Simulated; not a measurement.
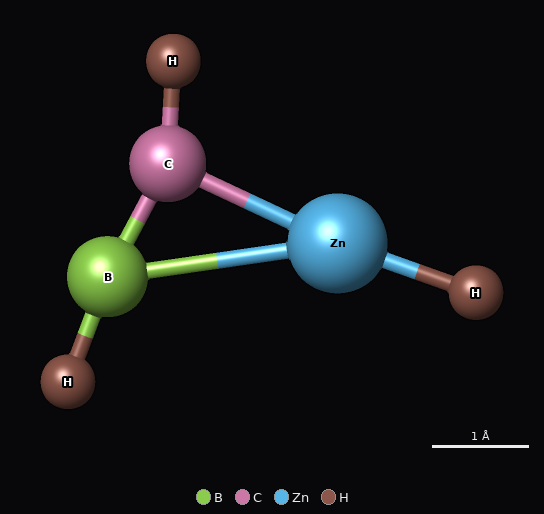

Fig. 1: The structure (ball-and-stick view, seen on its broad side). Sticks mark near contacts. Bond lengths as drawn: B–C 1.34 Å, B–H 1.18 Å, B–Zn 2.44 Å, C–H 1.07 Å, C–Zn 1.96 Å and H–Zn 1.54 Å.

## Single-point calculation of CH3BZn

System: CH3BZn.
Method: RKS B3LYP-D4/def2-TZVPP.

The geometry comes from this level: PBE0-D4/def2-TZVP.

### The input
```yaml
crystal:
  periodic: [false, false, false]
  atoms:
    - {symbol: B, position_ang: [-0.112414, 1.154775, 0.514148]}
    - {symbol: C, position_ang: [0.630092, 0.559089, -0.432449]}
    - {symbol: Zn, position_ang: [-0.239859, -1.178406, -0.171727]}
    - {symbol: H, position_ang: [-0.829647, 1.541424, 1.362748]}
    - {symbol: H, position_ang: [1.383764, 0.515961, -1.197670]}
    - {symbol: H, position_ang: [-0.831935, -2.592843, -0.075049]}
basis:
  gaussian: {orbitals: def2-TZVPP}
hamiltonian: {xc: {name: B3LYP}, dispersion: d4}
```

Hardware: 2 threads of Arm Neoverse V2, 23 GiB of memory available, shared host.

Launch command:
```bash
dft run in.yaml --threads 2 --pin off --events-out ev --progress --plain --max-ram 4352MiB
```

### The program's output
```
Functional definition: B3LYP
  name "B3LYP"
  cite "Stephens, Devlin, Chabalowski & Frisch, J. Phys. Chem. 98, 11623 (1994) doi:10.1021/j100096a001"
  cite "Becke, Phys. Rev. A 38, 3098 (1988) doi:10.1103/PhysRevA.38.3098"
  cite "Lee, Yang & Parr, Phys. Rev. B 37, 785 (1988) doi:10.1103/PhysRevB.37.785"
  cite "Vosko, Wilk & Nusair, Can. J. Phys. 58, 1200 (1980) doi:10.1139/p80-159"
  parameter a0 = 0.2
  parameter ax = 0.72
  parameter ac = 0.81
  exchange = (1 - a0 - ax)*slater_x + ax*b88_x + a0*exact_x
  correlation = (1 - ac)*vwn_rpa_c + ac*lyp_c
1090 factors; their error is unknown
mean field evaluation 1: about -50171.4212 eV, gradient 7.6e1 eV
mean field evaluation 2: about -50143.6254 eV, gradient 1.4e2 eV
mean field evaluation 4: about -50182.0576 eV, gradient 1.2e1 eV
mean field evaluation 8: about -50182.3275 eV, gradient 2.6e-1 eV
mean field evaluation 16: about -50182.3898 eV, gradient 1.5e-4 eV
mean field -50182.38978790 eV, -1844.1688098600 hartree, gradient 3.5e-5 eV, S^2 0.000000; 0 other end points of the search recorded, 0 dependent functions left out
reference -50182.39003513 eV, -1844.1688189453 hartree; 22, 22 occupied and 146, 146 virtual orbitals, 1090 factors
Total energy: -50182.54711196 eV, -1844.1745914123 hartree
```

### Key numbers

```tsv
quantity	value
outcome	converged
total energy	−50182.5471 eV
mean-field energy	−50182.3900 eV
dispersion energy	−0.1571 eV
SCF solution under orbital rotations	stable
wall time	2.5 s (CPU time 4.8 s)
peak memory	0.25 GiB
```
